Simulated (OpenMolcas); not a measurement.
Run report: V²⁺, multiconfigurational calculation

- system: V²⁺, among 6 point charges of −2 e at 2.2 Å, octahedron (Oh), whose field is part of the energies.
- method: state-averaged CASSCF, active space 3 electrons in the shell 3d, basis ANO-RCC-VDZP, DKH2 scalar Hamiltonian, spin-orbit coupling by RASSI with atomic mean-field integrals (OpenMolcas)

## Input file
```
&GATEWAY
Coord
1

V 0.0 0.0 0.0
Basis=ANO-RCC-VDZP
Group=XYZ
NoMove
AngMom=0.0 0.0 0.0
AMFI
XField
3 Angstrom 0
2.200000 0.000000 0.000000 -2.000000
0.000000 2.200000 0.000000 -2.000000
0.000000 0.000000 2.200000 -2.000000
&SEWARD
&RASSCF
FileOrb=start.orb
Symmetry=1
Spin=4
nActEl=3 0 0
Inactive=3 6
Ras2=5 0
CIRoot=10 10 1
SDav=10
CIMx=300
Iter=120 100
PrWF=0.3
OrbListing=Nothing
MaxOrb=0
>>> COPY $Project.JobIph JOB001
&RASSCF
FileOrb=start.orb
Symmetry=1
Spin=2
nActEl=3 0 0
Inactive=3 6
Ras2=5 0
CIRoot=40 40 1
SDav=40
CIMx=300
Iter=120 100
PrWF=0.3
OrbListing=Nothing
MaxOrb=0
>>> COPY $Project.JobIph JOB002
&RASSI
NrOfJobIphs=2 10 40
1 2 3 4 5 6 7 8 9 10
1 2 3 4 5 6 7 8 9 10 11 12 13 14 15 16 17 18 19 20 21 22 23 24 25 26 27
28 29 30 31 32 33 34 35 36 37 38 39 40
IphNames
JOB001
JOB002
EJob
SpinOrbit
DIPRint=1.0
SOCoupling=1000.0
Subsets=2
Property=9
'ANGMOM' 1 'ANGMOM' 2 'ANGMOM' 3 'MLTPL  1' 1 'MLTPL  1' 2 'MLTPL  1' 3
'AMFI' 1 'AMFI' 2 'AMFI' 3
SOProperty=3
'ANGMOM' 1 'ANGMOM' 2 'ANGMOM' 3
```

The file start.orb holds starting orbitals from an earlier step. A driver script formed the levels outside the program, from RASSI's spin-orbit matrix and the active-space energies, averaged over the components of each term or state.

Launched with:
```bash
OMP_NUM_THREADS=1 MOLCAS_MEM=1689 MOLCAS_PROJECT=a pymolcas a.inp > a.log  # once for each step of the input, in one work folder
```

## The program's output (extracts)
```
--- SEWARD ---
Basis set label: V.ANO-RCC...5S4P2D1F.

      Electronic valence basis set:
      ------------------
      Associated Effective Charge  23.000000 au
      Associated Actual Charge     23.000000 au
      Nuclear Model: Point charge

      Shell  nPrim  nBasis  Cartesian Spherical Contaminant
         s      21       5        X
         p      15       4        X
         d      10       2                 X
         f       6       1                 X
                  Relativistic Douglas-Kroll-Hess integrals:
                    - DKH order of Hamiltonian: 2
                    - DKH order of Properties : 0
                  Atomic mean-field integrals
--- RASSCF ---
Wave function specifications:
      -----------------------------

      Number of closed shell electrons          18
      Number of electrons in active shells       3
      Max number of holes in RAS1 space          0
      Max nr of electrons in RAS3 space          0
      Number of inactive orbitals                9
      Number of active orbitals                  5
      Number of secondary orbitals              20
      Spin quantum number                      1.5
      State symmetry                             1
Orbital specifications:
      -----------------------

      Symmetry species                           1   2
                                                ag  au
      Frozen orbitals                            0   0
      Inactive orbitals                          3   6
      Active orbitals                            5   0
      RAS1 orbitals                              0   0
      RAS2 orbitals                              5   0
      RAS3 orbitals                              0   0
      Secondary orbitals                         7  13
      Deleted orbitals                           0   0
      Number of basis functions                 15  19
      Number of CSFs                            10
      Number of root(s) required                10
      Iter CI   SX   CI       RASSCF       Energy    max ROT     max BLB   max BLB  Level Ln srch  Step   QN
          iter iter root      energy       change     param      element    value   shift minimum  type update
 Nr of preliminary CI iterations:   1
        1   1    5    0  -953.13505807    0.00E+00  -8.85E-02    6  12 2 -1.22E-01*  1.01   0.00    SX    NO
        2   1    5    0  -953.17207280   -3.70E-02* -2.99E-02    6  12 2  3.67E-02*  1.08   0.00    SX    NO
        3   1    4    0  -953.17594501   -3.87E-03*  1.63E-02    6  12 2  1.85E-02*  1.09   0.00    SX    NO
        4   1    4    0  -953.17704512   -1.10E-03*  8.95E-03    6  13 1  9.80E-03*  1.10   0.00    SX    NO
        5   1    4    0  -953.17736685   -3.22E-04* -1.03E-02    6  13 1  5.40E-03*  1.10   2.19    LS   YES
        6   1    4    0  -953.17750116   -1.34E-04* -5.38E-04    4  10 2 -8.14E-04*  1.10   1.03    QN   YES
        7   1    4    0  -953.17750325   -2.09E-06* -5.08E-04    4  10 2 -4.51E-04*  1.10   1.95    LS   YES
        8   1    4    0  -953.17750389   -6.45E-07*  2.10E-04    3   9 1  1.94E-04*  1.10   1.00    QN   YES
        9   1    4    0  -953.17750411   -2.19E-07* -1.12E-04    4   7 2  1.35E-04*  1.10   1.37    QN   YES
       10   1    4    0  -953.17750415   -3.82E-08* -2.55E-05    6   9 2  5.53E-05   1.10   1.24    QN   YES
       11   1    3    0  -953.17750416   -4.21E-09  -9.81E-06    6   9 2  1.14E-05   1.10   1.20    QN   YES
      Convergence after 11 iterations
       12   1    3    0  -953.17750416   -2.50E-10  -9.81E-06    3   9 1 -2.89E-06   1.10   1.20    QN   YES
      Natural orbitals and occupation numbers for root  1
      sym 1:   1.000000   1.000000   0.000000   1.000000   0.000000
      Natural orbitals and occupation numbers for root  2
      sym 1:   0.003959   0.996041   0.996041   1.000000   0.003959
      Natural orbitals and occupation numbers for root  3
      sym 1:   1.000000   0.906245   0.093755   0.093755   0.906245
::    RASSCF root number  1 Total energy:   -953.22916089
::    RASSCF root number  2 Total energy:   -953.20295914
::    RASSCF root number  3 Total energy:   -953.20295914
::    RASSCF root number  4 Total energy:   -953.20295914
::    RASSCF root number  5 Total energy:   -953.18227625
::    RASSCF root number  6 Total energy:   -953.18227625
::    RASSCF root number  7 Total energy:   -953.18227625
::    RASSCF root number  8 Total energy:   -953.13005816
::    RASSCF root number  9 Total energy:   -953.13005816
::    RASSCF root number 10 Total energy:   -953.13005816
--- RASSCF ---
Wave function specifications:
      -----------------------------

      Number of closed shell electrons          18
      Number of electrons in active shells       3
      Max number of holes in RAS1 space          0
      Max nr of electrons in RAS3 space          0
      Number of inactive orbitals                9
      Number of active orbitals                  5
      Number of secondary orbitals              20
      Spin quantum number                      0.5
      State symmetry                             1
Orbital specifications:
      -----------------------

      Symmetry species                           1   2
                                                ag  au
      Frozen orbitals                            0   0
      Inactive orbitals                          3   6
      Active orbitals                            5   0
      RAS1 orbitals                              0   0
      RAS2 orbitals                              5   0
      RAS3 orbitals                              0   0
      Secondary orbitals                         7  13
      Deleted orbitals                           0   0
      Number of basis functions                 15  19
      Number of CSFs                            40
      Number of root(s) required                40
      Iter CI   SX   CI       RASSCF       Energy    max ROT     max BLB   max BLB  Level Ln srch  Step   QN
          iter iter root      energy       change     param      element    value   shift minimum  type update
 Nr of preliminary CI iterations:   1
        1   1    3    0  -953.08320469    0.00E+00  -9.12E-03    6  13 1 -9.96E-03*  1.09   0.00    SX    NO
        2   1    5    0  -953.08412322   -9.19E-04* -3.66E-03    4  10 2 -8.75E-03*  1.08   0.00    SX    NO
        3   1    4    0  -953.08434245   -2.19E-04*  1.96E-03    4  10 2 -4.95E-03*  1.08   0.00    SX    NO
        4   1    4    0  -953.08440694   -6.45E-05*  1.10E-03    4  10 2 -2.65E-03*  1.08   0.00    SX    NO
        5   1    4    0  -953.08442615   -1.92E-05*  1.32E-03    4  10 2 -1.42E-03*  1.08   2.21    LS   YES
        6   1    4    0  -953.08443435   -8.20E-06*  8.51E-05    4   7 2  1.26E-04*  1.07   1.01    QN   YES
        7   1    4    0  -953.08443444   -8.42E-08* -1.06E-04    6  13 1  6.13E-05   1.07   2.25    LS   YES
        8   1    4    0  -953.08443447   -3.76E-08* -1.81E-05    4   7 2 -4.94E-05   1.07   1.00    QN   YES
        9   1    3    0  -953.08443448   -2.65E-09   6.69E-06    4   7 2 -1.92E-05   1.07   1.42    QN   YES
      Convergence after  9 iterations
       10   1    3    0  -953.08443448   -4.71E-10   6.69E-06    4  10 2 -3.60E-06   1.07   1.42    QN   YES
      Natural orbitals and occupation numbers for root  1
      sym 1:   0.073122   0.942529   0.942797   0.032174   1.009379
      Natural orbitals and occupation numbers for root  2
      sym 1:   0.032174   0.987274   0.987006   0.073122   0.920424
      Natural orbitals and occupation numbers for root  3
      sym 1:   0.127403   0.971838   0.971837   0.037650   0.891272
::    RASSCF root number  1 Total energy:   -953.15646255
::    RASSCF root number  2 Total energy:   -953.15646255
::    RASSCF root number  3 Total energy:   -953.15296816
::    RASSCF root number  4 Total energy:   -953.15296816
::    RASSCF root number  5 Total energy:   -953.15296816
::    RASSCF root number  6 Total energy:   -953.14022539
::    RASSCF root number  7 Total energy:   -953.13489601
::    RASSCF root number  8 Total energy:   -953.13489601
::    RASSCF root number  9 Total energy:   -953.13489600
::    RASSCF root number 10 Total energy:   -953.12470802
::    RASSCF root number 11 Total energy:   -953.12470802
::    RASSCF root number 12 Total energy:   -953.12470802
::    RASSCF root number 13 Total energy:   -953.12303202
::    RASSCF root number 14 Total energy:   -953.12303202
::    RASSCF root number 15 Total energy:   -953.12303202
::    RASSCF root number 16 Total energy:   -953.11608756
::    RASSCF root number 17 Total energy:   -953.11608756
::    RASSCF root number 18 Total energy:   -953.10249780
::    RASSCF root number 19 Total energy:   -953.10249780
::    RASSCF root number 20 Total energy:   -953.10249780
::    RASSCF root number 21 Total energy:   -953.09346206
::    RASSCF root number 22 Total energy:   -953.09346206
::    RASSCF root number 23 Total energy:   -953.09346206
::    RASSCF root number 24 Total energy:   -953.08681840
::    RASSCF root number 25 Total energy:   -953.08681840
::    RASSCF root number 26 Total energy:   -953.08681840
::    RASSCF root number 27 Total energy:   -953.06591866
::    RASSCF root number 28 Total energy:   -953.06591865
::    RASSCF root number 29 Total energy:   -953.05496056
::    RASSCF root number 30 Total energy:   -953.05172377
--- RASSI ---
SPIN-FREE ENERGIES:
  (Shifted by EMIN (a.u.) =       -953.2291608939)

 SF State       Relative EMIN(au)   Rel lowest level(eV)    D:o, cm**(-1)      L_eff

     1             0.0000000000        0.0000000000              0.0000         3.0
     2             0.0262017499        0.7129859358           5750.6194         3.0
     3             0.0262017499        0.7129859358           5750.6194         3.0
     4             0.0262017499        0.7129859358           5750.6194         3.0
     5             0.0468846401        1.2757960516          10289.9891         2.9
     6             0.0468846401        1.2757960516          10289.9891         2.9
     7             0.0468846401        1.2757960516          10289.9891         2.9
    11             0.0726983440        1.9782227170          15955.4422         4.0
    12             0.0726983456        1.9782227625          15955.4426         4.0
    13             0.0761927318        2.0733098547          16722.3717         4.1
    14             0.0761927344        2.0733099255          16722.3723         4.1
    15             0.0761927344        2.0733099255          16722.3723         4.1
    16             0.0889355048        2.4200583717          19519.0871         4.0
    17             0.0942648882        2.5650782830          20688.7516         3.6
    18             0.0942648882        2.5650782830          20688.7516         3.6
    19             0.0942648901        2.5650783346          20688.7520         3.6
     8             0.0991027387        2.6967229006          21750.5370         1.1
     9             0.0991027387        2.6967229006          21750.5370         1.1
    10             0.0991027387        2.6967229006          21750.5370         1.1
    20             0.1044528703        2.8423073973          22924.7552         4.5
    21             0.1044528714        2.8423074282          22924.7554         4.5
    22             0.1044528714        2.8423074282          22924.7554         4.5
    23             0.1061288707        2.8879136928          23292.5948         3.9
    24             0.1061288767        2.8879138555          23292.5961         3.9
    25             0.1061288767        2.8879138555          23292.5961         3.9
    26             0.1130733292        3.0768820343          24816.7272         3.8
    27             0.1130733341        3.0768821688          24816.7283         3.8
    28             0.1266630960        3.4466784289          27799.3363         3.5
    29             0.1266630960        3.4466784289          27799.3363         3.5
    30             0.1266630967        3.4466784462          27799.3364         3.5
    31             0.1356988331        3.6925533601          29782.4514         4.7
    32             0.1356988350        3.6925534121          29782.4518         4.7
    33             0.1356988350        3.6925534121          29782.4518         4.7
    34             0.1423424929        3.8733365530          31240.5662         3.2
    35             0.1423424929        3.8733365530          31240.5662         3.2
    36             0.1423424941        3.8733365875          31240.5664         3.2
    37             0.1632422360        4.4420475359          35827.5296         3.6
    38             0.1632422427        4.4420477180          35827.5310         3.6
    39             0.1742003296        4.7402324535          38232.5531         3.0
    40             0.1774371254        4.8283101540          38942.9477         3.0
Eigenvalues of complex Hamiltonian:
   -----------------------------------
  (Shifted by EMIN (a.u.) =       -953.2291608939)

 SO State       Relative EMIN(au)   Rel lowest level(eV)    D:o, cm**(-1)     J-value

     1            -0.0000596750        0.0000000000              0.0000         2.8
     2            -0.0000596750        0.0000000000              0.0000         2.6
     3            -0.0000596750        0.0000000000              0.0000         2.8
     4            -0.0000596750        0.0000000000              0.0000         2.6
     5             0.0258604847        0.7053234782           5688.8175         2.5
     6             0.0258604847        0.7053234782           5688.8175         2.5
     7             0.0260614018        0.7107907095           5732.9137         2.6
     8             0.0260614018        0.7107907095           5732.9137         2.6
     9             0.0260614018        0.7107907095           5732.9137         2.7
    10             0.0260614018        0.7107907095           5732.9137         2.8
    11             0.0263121774        0.7176146616           5787.9526         2.6
    12             0.0263121774        0.7176146616           5787.9526         2.6
    13             0.0263121774        0.7176146616           5787.9526         3.0
    14             0.0263121774        0.7176146616           5787.9526         3.0
    15             0.0263740951        0.7192995296           5801.5420         2.9
    16             0.0263740951        0.7192995296           5801.5420         2.9
    17             0.0463049749        1.2616463981          10175.8645         2.3
    18             0.0463049749        1.2616463981          10175.8645         2.3
    19             0.0463520517        1.2629274220          10186.1966         2.4
    20             0.0463520517        1.2629274219          10186.1966         2.4
    21             0.0463520517        1.2629274220          10186.1966         2.4
    22             0.0463520517        1.2629274219          10186.1966         2.4
    23             0.0472623380        1.2876975755          10385.9814         2.6
    24             0.0472623380        1.2876975756          10385.9814         3.4
    25             0.0472623380        1.2876975756          10385.9814         3.4
    26             0.0472623380        1.2876975755          10385.9814         2.6
    27             0.0478024575        1.3023949754          10504.5239         3.4
    28             0.0478024575        1.3023949754          10504.5239         3.4
    29             0.0726424966        1.9783268724          15956.2823         3.5
    30             0.0726424966        1.9783268724          15956.2823         3.5
    31             0.0726424982        1.9783269173          15956.2827         2.8
    32             0.0726424982        1.9783269173          15956.2827         2.8
    33             0.0760554097        2.0711969686          16705.3302         3.1
    34             0.0760554097        2.0711969686          16705.3302         3.1
    35             0.0760554114        2.0711970156          16705.3305         3.8
    36             0.0760554114        2.0711970156          16705.3305         3.8
    37             0.0764511535        2.0819657059          16792.1859         3.1
    38             0.0764511535        2.0819657059          16792.1859         3.1
    39             0.0890061360        2.4236041841          19547.6860         3.3
    40             0.0890061360        2.4236041841          19547.6860         3.3
    41             0.0942221980        2.5655404632          20692.4793         2.7
Weights of the five most important spin-orbit-free states for each spin-orbit state.

 SO State  Total energy (au)           Spin-free states, spin, and weights
 -------------------------------------------------------------------------------------------------------
    1        -0.000060       1 1.5  0.9981    3 1.5  0.0009    4 1.5  0.0006    2 1.5  0.0002   19 0.5  0.0001
    2        -0.000060       1 1.5  0.9981    2 1.5  0.0009    3 1.5  0.0006    4 1.5  0.0002   17 0.5  0.0001
    3        -0.000060       1 1.5  0.9981    4 1.5  0.0009    3 1.5  0.0006    2 1.5  0.0002   19 0.5  0.0001
    4        -0.000060       1 1.5  0.9981    2 1.5  0.0010    4 1.5  0.0005    3 1.5  0.0002   17 0.5  0.0001
    5         0.025860       2 1.5  0.3331    4 1.5  0.3331    3 1.5  0.3331    7 1.5  0.0002    6 1.5  0.0002
    6         0.025860       2 1.5  0.3331    3 1.5  0.3331    4 1.5  0.3331    7 1.5  0.0002    6 1.5  0.0002
    7         0.026061       4 1.5  0.5168    2 1.5  0.3890    3 1.5  0.0905    1 1.5  0.0017    5 1.5  0.0006
    8         0.026061       2 1.5  0.4914    4 1.5  0.3823    3 1.5  0.1226    1 1.5  0.0017    7 1.5  0.0006
    9         0.026061       3 1.5  0.5737    2 1.5  0.2754    4 1.5  0.1473    1 1.5  0.0017    6 1.5  0.0006
   10         0.026061       3 1.5  0.5416    4 1.5  0.2820    2 1.5  0.1727    1 1.5  0.0017    6 1.5  0.0007
   11         0.026312       3 1.5  0.4477    4 1.5  0.4405    2 1.5  0.1086    7 1.5  0.0013    6 1.5  0.0007
   12         0.026312       3 1.5  0.4500    4 1.5  0.4381    2 1.5  0.1087    7 1.5  0.0013    6 1.5  0.0007
```

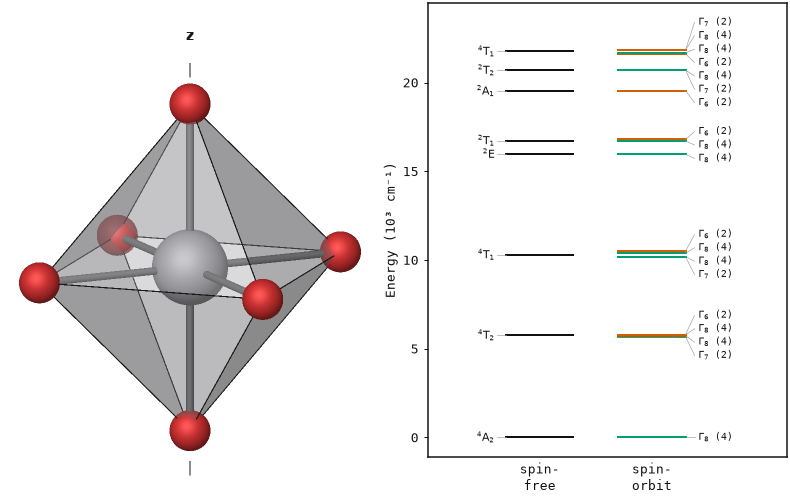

Fig. 1: V²⁺ (3d³) among 6 point charges of −2 e at 2.2 Å, arranged as: octahedron (Oh), with its levels. Labels give the representation in O, Td, D4 or D3 as the site allows (double group for half-integer spin) where it could be assigned and, in brackets, the degeneracy; spin-free states, where drawn, share the zero of the spin-orbit levels. The ground level is Γ₈, 4-fold degenerate, 100 % from states of spin multiplicity 4. The next level lies at 5,690 cm⁻¹ (Γ₇). The lowest spin-free state is ⁴A₂, from the free-ion F term; of the same spin there follow at 5,750 cm⁻¹ (⁴T₂), 10,300 cm⁻¹ (⁴T₁) and 21,800 cm⁻¹ (⁴T₁) above it.

## Summary

- outcome: converged
- energy of the lowest spin-free term: −953.22916 hartree
- energy of the lowest spin-orbit level: −953.22922 hartree
- largest spread among components of a term: 0.0 cm⁻¹
- hardware: 1 thread of Arm Neoverse V1, 24 GiB of memory available, shared host
- wall time: 10 s

## Notes

Without dynamic correlation the splittings between terms come out too large, often by 20 to 50 %. Caveats: point charges lack covalency, field too small at true ligand charges.
